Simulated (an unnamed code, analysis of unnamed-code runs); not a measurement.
**The vacancy V_N in GaN (F-43m) at charge +2**

How does the lattice of GaN (F-43m) respond to V_N at charge +2, and which states lie at the filling edge? The model is a cell of 54 host atoms with 1 N taken out.

Calculated with the unnamed code; plane-wave PAW DFT, PBE; relaxation and single points of a defect supercell at fixed charge in a uniform background.

**1. Starting point**

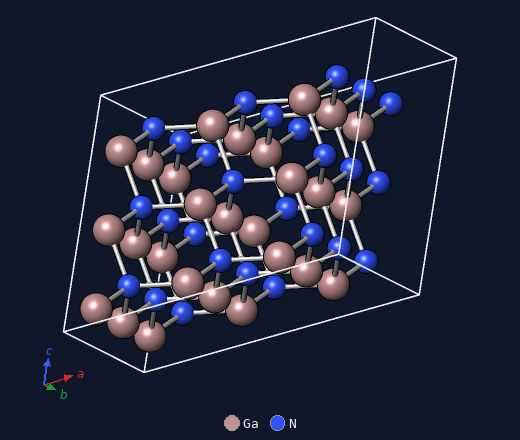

Start, viewed slightly off an axis; gallium pink, nitrogen blue.

The cell holds 53 atoms: 27 Ga and 26 N. Its edges and angles: a = 9.650 Å, b = 9.650 Å, c = 9.650 Å, α = 60.0°, β = 60.0°, γ = 60.0°. It derives from GaN (space group F-43m). Nearest the centre at fractional (0.417, 0.417, 0.417): Ga32 at 1.97 Å, Ga44 at 1.97 Å, Ga28 at 1.97 Å, Ga27 at 1.97 Å, N45 at 3.22 Å, N33 at 3.22 Å, N39 at 3.22 Å, N43 at 3.22 Å. The cell carries charge +2.

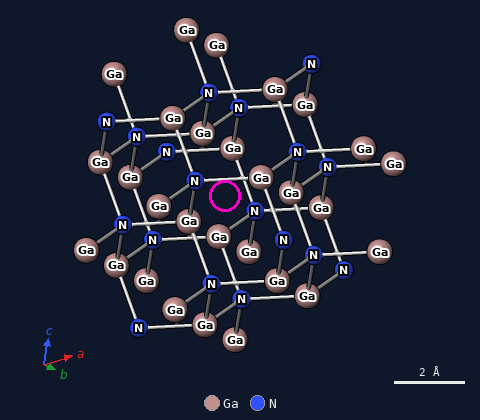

The atoms within 5 Å of the centre. A ring marks the centre wherever it is empty.

As a file:

```xyz
53
Lattice="0.0000 6.8233 6.8233 6.8233 0.0000 6.8233 6.8233 6.8233 0.0000" Properties=species:S:1:pos:R:3 pbc="T T T"
Ga    0.0000    0.0000    0.0000
N     1.1372    1.1372    1.1372
Ga    2.2744    2.2744    0.0000
N     3.4116    3.4116    1.1372
Ga    4.5488    4.5488    0.0000
N     5.6861    5.6861    1.1372
Ga    2.2744    0.0000    2.2744
N     3.4116    1.1372    3.4116
Ga    4.5488    2.2744    2.2744
N     5.6861    3.4116    3.4116
Ga    6.8233    4.5488    2.2744
N     7.9605    5.6861    3.4116
Ga    4.5488    0.0000    4.5488
N     5.6861    1.1372    5.6861
Ga    6.8233    2.2744    4.5488
N     7.9605    3.4116    5.6861
Ga    9.0977    4.5488    4.5488
N    10.2349    5.6861    5.6861
Ga    0.0000    2.2744    2.2744
N     1.1372    3.4116    3.4116
Ga    2.2744    4.5488    2.2744
N     3.4116    5.6861    3.4116
Ga    4.5488    6.8233    2.2744
N     5.6861    7.9605    3.4116
Ga    2.2744    2.2744    4.5488
N     3.4116    3.4116    5.6861
Ga    4.5488    4.5488    4.5488
Ga    6.8233    6.8233    4.5488
N     7.9605    7.9605    5.6861
Ga    4.5488    2.2744    6.8233
N     5.6861    3.4116    7.9605
Ga    6.8233    4.5488    6.8233
N     7.9605    5.6861    7.9605
Ga    9.0977    6.8233    6.8233
N    10.2349    7.9605    7.9605
Ga    0.0000    4.5488    4.5488
N     1.1372    5.6861    5.6861
Ga    2.2744    6.8233    4.5488
N     3.4116    7.9605    5.6861
Ga    4.5488    9.0977    4.5488
N     5.6861   10.2349    5.6861
Ga    2.2744    4.5488    6.8233
N     3.4116    5.6861    7.9605
Ga    4.5488    6.8233    6.8233
N     5.6861    7.9605    7.9605
Ga    6.8233    9.0977    6.8233
N     7.9605   10.2349    7.9605
Ga    4.5488    4.5488    9.0977
N     5.6861    5.6861   10.2349
Ga    6.8233    6.8233    9.0977
N     7.9605    7.9605   10.2349
Ga    9.0977    9.0977    9.0977
N    10.2349   10.2349   10.2349
```

Screening for the image-charge correction: ε∞ = 6.00, ε0 = 10.56, computed on the host (DFPT, PBEsol, on the r2SCAN cell), and a cell off the functional's own equilibrium shifts the ionic part.

The cell's shortest repeat is 9.6 Å.

Spin is on, and the cell's moment is fixed at 1 μB.

**2. Relaxing the atoms, PBE**

Random displacements of about 0.05 Å break the site symmetry at the start, so that the relaxation can reach a distorted minimum if there is one. Forces are taken at the zone centre alone. The cell holds 2 electrons fewer than the neutral one, with a uniform background that keeps it neutral on the whole. The electron count is odd, so at least one spin is unpaired; this run locks the moment at 1 μB.

qp2_M1.relax_smeared/input.yaml

```yaml
crystal:
  lattice:
    - [0.0, 6.82326035, 6.82326035]
    - [6.82326035, 0.0, 6.82326035]
    - [6.82326035, 6.82326035, 0.0]
  atoms:
    - { symbol: Ga, position: [0.0, 0.0, 0.0] }
    - { symbol: "N", position: [0.08333333, 0.08333333, 0.08333333] }
    - { symbol: Ga, position: [0.0, 0.0, 0.33333333] }
    - { symbol: "N", position: [0.08333333, 0.08333333, 0.41666667] }
    - { symbol: Ga, position: [0.0, 0.0, 0.66666667] }
    - { symbol: "N", position: [0.08333333, 0.08333333, 0.75] }
    - { symbol: Ga, position: [0.0, 0.33333333, 0.0] }
    - { symbol: "N", position: [0.08333333, 0.41666667, 0.08333333] }
    - { symbol: Ga, position: [0.0, 0.33333333, 0.33333333] }
    - { symbol: "N", position: [0.08333333, 0.41666667, 0.41666667] }
    - { symbol: Ga, position: [0.0, 0.33333333, 0.66666667] }
    - { symbol: "N", position: [0.08333333, 0.41666667, 0.75] }
    - { symbol: Ga, position: [0.0, 0.66666667, 0.0] }
    - { symbol: "N", position: [0.08333333, 0.75, 0.08333333] }
    - { symbol: Ga, position: [0.0, 0.66666667, 0.33333333] }
    - { symbol: "N", position: [0.08333333, 0.75, 0.41666667] }
    - { symbol: Ga, position: [0.0, 0.66666667, 0.66666667] }
    - { symbol: "N", position: [0.08333333, 0.75, 0.75] }
    - { symbol: Ga, position: [0.33333333, 0.0, 0.0] }
    - { symbol: "N", position: [0.41666667, 0.08333333, 0.08333333] }
    - { symbol: Ga, position: [0.33333333, 0.0, 0.33333333] }
    - { symbol: "N", position: [0.41666667, 0.08333333, 0.41666667] }
    - { symbol: Ga, position: [0.33333333, 0.0, 0.66666667] }
    - { symbol: "N", position: [0.41666667, 0.08333333, 0.75] }
    - { symbol: Ga, position: [0.33333333, 0.33333333, 0.0] }
    - { symbol: "N", position: [0.41666667, 0.41666667, 0.08333333] }
    - { symbol: Ga, position: [0.33333333, 0.33333333, 0.33333333] }
    - { symbol: Ga, position: [0.33333333, 0.33333333, 0.66666667] }
    - { symbol: "N", position: [0.41666667, 0.41666667, 0.75] }
    - { symbol: Ga, position: [0.33333333, 0.66666667, 0.0] }
    - { symbol: "N", position: [0.41666667, 0.75, 0.08333333] }
    - { symbol: Ga, position: [0.33333333, 0.66666667, 0.33333333] }
    - { symbol: "N", position: [0.41666667, 0.75, 0.41666667] }
    - { symbol: Ga, position: [0.33333333, 0.66666667, 0.66666667] }
    - { symbol: "N", position: [0.41666667, 0.75, 0.75] }
    - { symbol: Ga, position: [0.66666667, 0.0, 0.0] }
    - { symbol: "N", position: [0.75, 0.08333333, 0.08333333] }
    - { symbol: Ga, position: [0.66666667, 0.0, 0.33333333] }
    - { symbol: "N", position: [0.75, 0.08333333, 0.41666667] }
    - { symbol: Ga, position: [0.66666667, 0.0, 0.66666667] }
    - { symbol: "N", position: [0.75, 0.08333333, 0.75] }
    - { symbol: Ga, position: [0.66666667, 0.33333333, 0.0] }
    - { symbol: "N", position: [0.75, 0.41666667, 0.08333333] }
    - { symbol: Ga, position: [0.66666667, 0.33333333, 0.33333333] }
    - { symbol: "N", position: [0.75, 0.41666667, 0.41666667] }
    - { symbol: Ga, position: [0.66666667, 0.33333333, 0.66666667] }
    - { symbol: "N", position: [0.75, 0.41666667, 0.75] }
    - { symbol: Ga, position: [0.66666667, 0.66666667, 0.0] }
    - { symbol: "N", position: [0.75, 0.75, 0.08333333] }
    - { symbol: Ga, position: [0.66666667, 0.66666667, 0.33333333] }
    - { symbol: "N", position: [0.75, 0.75, 0.41666667] }
    - { symbol: Ga, position: [0.66666667, 0.66666667, 0.66666667] }
    - { symbol: "N", position: [0.75, 0.75, 0.75] }
  host:
    repeats: [3, 3, 3]
    atoms:
      - { symbol: Ga, position: [0.0, 0.0, 0.0] }
      - { symbol: "N", position: [0.25, 0.25, 0.25] }
total_charge: 2
basis:
  ecutwfc: 420
  xc_grid: 2
hamiltonian:
  xc: pbe
  pseudopotentials: { kind: paw, paw: { folder: soft_1 } }
kpoints:
  mp_grid: { grid: [1, 1, 1] }
magnetization:
  spin_polarized: true
  initial_magnetization: 1
  spin_locking: { lock_magnetization: hard }
scf:
  occupations: { method: fermi_dirac, width: 0.01 }
  max_iter: 60
output:
  forces: true
  charged_corrections:
    epsilon: 6.0
    static_epsilon: 10.56
    defect_position: [0.416667, 0.416667, 0.416667]
relax:
  f_tol: 0.01
  max_steps: 80
  random_displacement: { amplitude: 0.05, seed: 999 }
checkpoint:
  write: "../qp2_M1.relax_smeared.run"
  compress: false
  write_wavefunctions: true
  write_every: 100000
```

Launch:

```sh
$ dft run input.yaml --threads 4 --pin off --max-ram 11304MiB --backend cpu --events-out ev --progress --plain --runs-dir out
```

Numbers of over 12 decimals in the logs are rounded to 6 here.

The log of the run:

```text
[... repeated set-up lines and file paths are left out, and long positions are rounded to six places ...]
Engine: dft, aarch64-unknown-linux-gnu
Pseudopotentials: kind: paw
Pseudopotential: Ga, paw, valence charge 13, recommended cutoff 420 eV (normal), soft_1/Ga.paw
Pseudopotential: N, paw, valence charge 5, recommended cutoff 420 eV (normal), soft_1/N.paw
Functional definition: PBE
  parameter kappa = 0.804
  parameter beta = 0.066725
  exchange = pbe_x(kappa = kappa, mu = beta*pi^2/3)
  correlation = pbe_c(beta = beta)
Crystal: 53 atoms, lattice volume = 635.339 Å³
Basis set: ecut = 420 eV, 12387 PW (Γ), exchange–correlation on 144×144×144 points (8 copies of the dense FFT grid, shifted against one another)
Bands: 293, of which v1, the nominal top of the filled ones, is band 240 counted from 1 (239 counted from 0)
Symmetry: 1 space group operations
k-points: 1
Non-local potential: Ga, projectors of the file, l = 0: 2, l = 1: 2, l = 2: 3, l = 3: 1
Non-local potential: N, projectors of the file, l = 0: 2, l = 1: 2, l = 2: 1
PAW form: soft (Blöchl's): semilocal exchange-correlation on the pseudo side does not see the compensation charge
PAW one-centre angular grid: Ga, 590 points (default); XC on 64 Gauss nodes
PAW one-centre angular grid: N, 110 points (default); XC on 64 Gauss nodes
Initial density: superposition of atomic densities (chi_scale 0.1, normalization cell, long waves kept (reshape's long-wave potential 0.24 eV rms))
Starting moments: Σ|m| = 1 μB on 53 of 53 sites
Initial wavefunctions: pseudopotential atomic-orbital guess
Functional: x = pbe(κ = 0.804, μ = 0.219515), c = pbe(β = 0.066725)
SCF iter   1: F=—  HF=-112181.537013 eV  |F-HF|=—  |Δ(HF+E_count)|=         —  Δρ=6.06e-2 (↑6.00e-2 ↓6.06e-2)  dr2=7.36e1  dr2_m=5.30e-2  M=1.000 μB ∫|m|=1.029 μB  β_m=0.30  ethr=3.10e-3  ⟨swp⟩=5.0  Hψ=1682  notcnv=0  defer=70
preconditioner: auto → Resta (q_TF=auto, 2.603 Å⁻¹)  ε∞=4.7  [insulator: Δε(μ)=0.041 eV  Ē_g=16.660 eV  σ=0.010 eV  W_gap=0.77  n_scr=168 (ndim 8)  ℏωp=32.2 eV  f_vac=0.000  D(μ)=21.64/eV (n_scr^D=168)  ε∞_Penn≈4.7]
spin=Collinear: Resta preconditioning applied to the charge; magnetization (m = ρ↑ − ρ↓) channel mixes plain (no charge-response kernel on spin).
SCF iter   2: F=—  HF=-112166.445424 eV  |F-HF|=—  |Δ(HF+E_count)|=    1.51e1  Δρ=3.69e-2 (↑3.61e-2 ↓3.69e-2)  dr2=2.38e1  dr2_m=2.10e-2  M=1.000 μB ∫|m|=1.043 μB  β_m=0.49  ethr=3.10e-3  ⟨swp⟩=2.0  Hψ=800  notcnv=0  defer=98
SCF iter   3: F=—  HF=-112159.911884 eV  |F-HF|=—  |Δ(HF+E_count)|=    6.53e0  Δρ=1.13e-2 (↑1.08e-2 ↓1.13e-2)  dr2=2.05e0  dr2_m=5.13e-3  M=1.000 μB ∫|m|=1.099 μB  β_m=0.68  ethr=3.10e-3  ⟨swp⟩=2.0  Hψ=974  notcnv=0  defer=98
SCF iter   4: F=—  HF=-112159.581248 eV  |F-HF|=—  |Δ(HF+E_count)|=   3.31e-1  Δρ=3.92e-3 (↑2.60e-3 ↓3.92e-3)  dr2=3.11e-1  dr2_m=6.79e-3  M=1.000 μB ∫|m|=1.131 μB  β_m=0.66  ethr=4.27e-4  ⟨swp⟩=3.0  Hψ=1160  notcnv=0  defer=98
SCF iter   5: F=—  HF=-112159.583260 eV  |F-HF|=—  |Δ(HF+E_count)|=   2.01e-3  Δρ=2.12e-3 (↑1.70e-3 ↓2.12e-3)  dr2=7.73e-2  dr2_m=1.27e-3  M=1.000 μB ∫|m|=1.146 μB  β_m=0.82  ethr=6.50e-5  ⟨swp⟩=2.0  Hψ=932  notcnv=0  defer=98
SCF iter   6: F=—  HF=-112159.622249 eV  |F-HF|=—  |Δ(HF+E_count)|=   3.90e-2  Δρ=1.08e-3 (↑9.69e-4 ↓1.08e-3)  dr2=1.89e-2  dr2_m=1.49e-4  M=1.000 μB ∫|m|=1.143 μB  β_m=0.63  ethr=1.61e-5  ⟨swp⟩=2.0  Hψ=942  notcnv=0  defer=98
SCF iter   7: F=—  HF=-112159.617571 eV  |F-HF|=—  |Δ(HF+E_count)|=   4.68e-3  Δρ=2.06e-4 (↑1.96e-4 ↓2.06e-4)  dr2=6.72e-4  dr2_m=6.32e-6  M=1.000 μB ∫|m|=1.147 μB  β_m=0.79  ethr=3.95e-6  ⟨swp⟩=2.0  Hψ=976  notcnv=0  defer=98
SCF iter   8: F=—  HF=-112159.618790 eV  |F-HF|=—  |Δ(HF+E_count)|=   1.22e-3  Δρ=7.07e-5 (↑6.01e-5 ↓7.07e-5)  dr2=7.85e-5  dr2_m=1.74e-6  M=1.000 μB ∫|m|=1.148 μB  β_m=0.89  ethr=1.40e-7  ⟨swp⟩=2.0  Hψ=1063  notcnv=0  defer=98
SCF iter   9: F=—  HF=-112159.618964 eV  |F-HF|=—  |Δ(HF+E_count)|=   1.74e-4  Δρ=7.36e-5 (↑4.50e-5 ↓7.36e-5)  dr2=9.61e-5  dr2_m=2.98e-6  M=1.000 μB ∫|m|=1.148 μB  β_m=0.71  ethr=1.64e-8  ⟨swp⟩=2.0  Hψ=968  notcnv=0  defer=98
SCF iter  10: F=—  HF=-112159.618951 eV  |F-HF|=—  |Δ(HF+E_count)|=   1.28e-5  Δρ=1.01e-5 (↑9.10e-6 ↓1.01e-5)  dr2=1.70e-6  dr2_m=4.09e-8  M=1.000 μB ∫|m|=1.148 μB  β_m=0.81  ethr=5.22e-10  ⟨swp⟩=3.0  Hψ=2039  notcnv=0
SCF iter  11: F=—  HF=-112159.618953 eV  |F-HF|=—  |Δ(HF+E_count)|=   1.71e-6  Δρ=7.11e-6 (↑4.45e-6 ↓7.11e-6)  dr2=7.41e-7  dr2_m=4.05e-8  M=1.000 μB ∫|m|=1.148 μB  β_m=0.66  ethr=3.56e-10  ⟨swp⟩=4.0  Hψ=1557  notcnv=0
SCF iter  12: F=-112159.618953 eV  HF=-112159.618953 eV  |F-HF|=1.35e-8  |Δ(HF+E_count)|=   1.49e-7  Δρ=2.59e-6 (↑2.24e-6 ↓2.59e-6)  dr2=8.76e-8  dr2_m=5.32e-9  M=1.000 μB ∫|m|=1.148 μB  ethr=1.55e-10  ⟨swp⟩=4.0  Hψ=1556  notcnv=0
SCF 1 converged in 12 iterations: F = -112159.618953 eV  dr2 = 8.76e-8
  greatest PAW one-centre occupation: 0.995 electrons in one spin orbital (limit 2), on the Ga atom at site 43 (counted from 0), in its partial waves of l = 2
relax step   1: F+E_penalty+E_count = -112159.61895291 eV  Δ(F+E_penalty+E_count) = +0.000e0 eV  max|allowed force component| = 1.597e0 eV/Å  Δτ_max = 0.0000 Å  (12 SCF iters, dr2 threshold 2.50e-6 eV, accepted)
[...]
relax step   2: F+E_penalty+E_count = -112160.46741707 eV  Δ(F+E_penalty+E_count) = -8.485e-1 eV  max|allowed force component| = 8.253e-1 eV/Å  Δτ_max = 0.0565 Å  (8 SCF iters, dr2 threshold 1.00e-4 eV, accepted)
relax step   3: F+E_penalty+E_count = -112160.77979071 eV  Δ(F+E_penalty+E_count) = -3.124e-1 eV  max|allowed force component| = 6.744e-2 eV/Å  Δτ_max = 0.0422 Å  (8 SCF iters, dr2 threshold 4.26e-5 eV, accepted)
relax step   4: F+E_penalty+E_count = -112160.78186615 eV  Δ(F+E_penalty+E_count) = -2.075e-3 eV  max|allowed force component| = 1.923e-2 eV/Å  Δτ_max = 0.0089 Å  (9 SCF iters, dr2 threshold 2.84e-7 eV, accepted)
relax step   5: F+E_penalty+E_count = -112160.78224081 eV  Δ(F+E_penalty+E_count) = -3.747e-4 eV  max|allowed force component| = 9.984e-3 eV/Å  Δτ_max = 0.0052 Å  (8 SCF iters, accepted)
relax step   6: F+E_penalty+E_count = -112160.78234725 eV  Δ(F+E_penalty+E_count) = -1.064e-4 eV  max|allowed force component| = 5.011e-3 eV/Å  Δτ_max = 0.0027 Å  (8 SCF iters, accepted)
relax step   7: F+E_penalty+E_count = -112160.78238181 eV  Δ(F+E_penalty+E_count) = -3.456e-5 eV  max|allowed force component| = 3.667e-3 eV/Å  Δτ_max = 0.0010 Å  (8 SCF iters, accepted)
relax step   8: F+E_penalty+E_count = -112160.78240650 eV  Δ(F+E_penalty+E_count) = -2.469e-5 eV  max|allowed force component| = 2.583e-3 eV/Å  Δτ_max = 0.0008 Å  (8 SCF iters, accepted)
[...]
relax step   9: F+E_penalty+E_count = -112160.78241124 eV  Δ(F+E_penalty+E_count) = -4.739e-6 eV  max|allowed force component| = 2.012e-3 eV/Å  Δτ_max = 0.0006 Å  (7 SCF iters, accepted)
NSCF: frozen V_eff on 1 k-points
the band table was solved once a step of the walk had ended and its energy, with any forces and stress, was formed, with the checks that follow a solve (2153 applications of the Hamiltonian). They found nothing against the state; [...]
SCF converged after 7 iterations
Stability checked in part: among states of this total moment the steps that led to this state did not find it unstable. No probe was made; neither looks for a lower state of another moment (fixed_total_moment; see scf.lower_state_search)
Magnetization: 1.0000 μB (240.0000 up, 239.0000 down)
Absolute magnetization: 1.1416 μB (∫|ρ↑−ρ↓|, with the PAW one-centre terms)
Spin contamination: 0.0007 ħ² per cell (⟨S²⟩ above its minimum at these occupations)
Per-site moments (μB) at R_I (Å): [(0.00226445, 0.810989), (0.043706, 0.810569), (0.00120325, 0.810600), [... 50 left out ...]
Free energy (F): -112160.782411 eV
Harris-Foulkes:  -112160.782411 eV  (|F-HF|=3.35e-10)
Internal energy: -112160.770808 eV  (E = F + TS)
E sigma→0 (E₀):  -112160.776609 eV
Entropy (-TS):   -0.011604 eV (-0.219 meV/atom)
Fermi energy:    9.146576 (↑ 10.104597, ↓ 9.146390) eV
--- Per-component energies (eV) ---
  E_band       = -408.271866
  E_kinetic    = 6328.158047
  E_local      = -39084.116340  (includes V_loc(G=0)·N_el)
  E_nonlocal   = -1515.675299
  E_hartree    = 24519.407121
  E_xc         = -3207.850340
  E_vxc        = -3413.775723  (∫ρ·V_xc dr)
  E_paw        = -57238.798257  (= ΣΔE_a)
  E_vpaw       = -11761.696176  (= ΣTr[D̂ρ^β])
  E_aug_tail   = 0.019386  (compensation charges beyond the density's cutoff)
  E_ewald      = -41961.915126
  E_smearing   = -0.011604  (= −TS)
  E_closure    = 0.000000  (closes the sum)
  E_deformation_potential = 34.633969  (in the stress; not in F)
  Σ components = -112160.782411   (vs F -112160.782411, Δ=0.00e0)
--- Forces (eV/Å), atoms counted from 1 ---
  atom   1  Ga     0.00010385     0.00082632     0.00010877
  atom   2  N     -0.00059803     0.00005813    -0.00152549
  [... 9 atoms left out ...]
  atom  12  N     -0.00045851    -0.00082812    -0.00046504
  [... 3 atoms left out ...]
  atom  16  N     -0.00060598    -0.00018324    -0.00007330
  [... 7 atoms left out ...]
  atom  24  N     -0.00201206    -0.00000439    -0.00023334
  [... 2 atoms left out ...]
  atom  27  Ga     0.00060697    -0.00029156     0.00105707
  atom  28  Ga    -0.00078072    -0.00107355     0.00041289
  [... 2 atoms left out ...]
  atom  31  N     -0.00023652     0.00056638    -0.00035537
  atom  32  Ga    -0.00050080    -0.00084487     0.00000144
  [... 6 atoms left out ...]
  atom  39  N     -0.00001098    -0.00013928    -0.00152333
  [... 3 atoms left out ...]
  atom  43  N      0.00024111    -0.00032370    -0.00033072
  atom  44  Ga     0.00020988    -0.00030848     0.00035537
  [... 9 atoms left out ...]
  max |Σ_I F_I| component: 2.48e-5 eV/Å
--- Charged-cell corrections in eV (Makov–Payne, q = +2.000 e, ε = 10.560) ---
  F (periodic)     = -112160.782411  (uncorrected; the corrections below are reported, never added to it)
  E_corr1          = +0.916267  (monopole, q²α_M/2εL)
  F Makov-Payne    = -112159.866144  (F + E_corr1; no measured alignment; for a localised charge, not one spread in a band: unchecked)
  no potential alignment in this run, which stands beside a crystal: run the host's input off dft write-host-input, and read the two finished runs by dft place-levels (neither reads a slab, a wire or a sheet, whose cell leaves a vacuum)
--- Band table (eV) ---
  k-point 0 ↑: bands = ["-6.5195", "-5.9377", "-5.9330", "-5.9329", [... 285 left out ...] "17.6795", "17.6956", "17.6958", "18.5110"]
  k-point 0 ↓: bands = ["-6.4834", "-5.9130", "-5.9098", "-5.9097", [... 285 left out ...] "17.7116", "17.7133", "17.7135", "18.5355"]
--- Relaxed structure (9 steps of the walk, 9 accepted, 0 SCFs on fresh bases) ---
  F+E_penalty+E_count = -112160.78241124 eV   max|allowed force component| = 2.012e-3 eV/Å
  atoms:
    - { symbol: Ga, position: [0.000260, -0.000905, -0.000868] }
    - { symbol: N, position: [0.083928, 0.082774, 0.082796] }
    [... 9 atoms left out ...]
    - { symbol: N, position: [0.084875, 0.416452, 0.748217] }
    [... 3 atoms left out ...]
    - { symbol: N, position: [0.084869, 0.748176, 0.416495] }
    [... 7 atoms left out ...]
    - { symbol: N, position: [0.417612, 0.083710, 0.748223] }
    [... 2 atoms left out ...]
    - { symbol: Ga, position: [0.332189, 0.331023, 0.331067] }
    - { symbol: Ga, position: [0.332520, 0.331348, 0.670683] }
    [... 2 atoms left out ...]
    - { symbol: N, position: [0.417614, 0.748178, 0.083743] }
    - { symbol: Ga, position: [0.332527, 0.670608, 0.331402] }
    [... 6 atoms left out ...]
    - { symbol: N, position: [0.749346, 0.083709, 0.416487] }
    [... 3 atoms left out ...]
    - { symbol: N, position: [0.749344, 0.416451, 0.083743] }
    - { symbol: Ga, position: [0.671778, 0.331358, 0.331398] }
    [... 9 atoms left out ...]
```

Wall time 1.9 min (4 threads of Arm Neoverse V1, shared host); peak memory 1.5 GiB.

[end of part 1 of 2]

[Logs are printed without paths, hosts, clocks, repeated set-up lines and the standing remarks that a program may print on its own settings, such as how far it seeks lower states.]

[Hosts, paths, dates, database ids (printed as entryN), source tags and the programs' standing remarks are cut or masked in the printed files.]

[A defect's name tells the site on which it was built; relaxed atoms can leave that site.]

[For some hosts the program warned that the k-mesh of the response run may be too coarse for force constants and the static dielectric constant; such warnings are not shown here.]
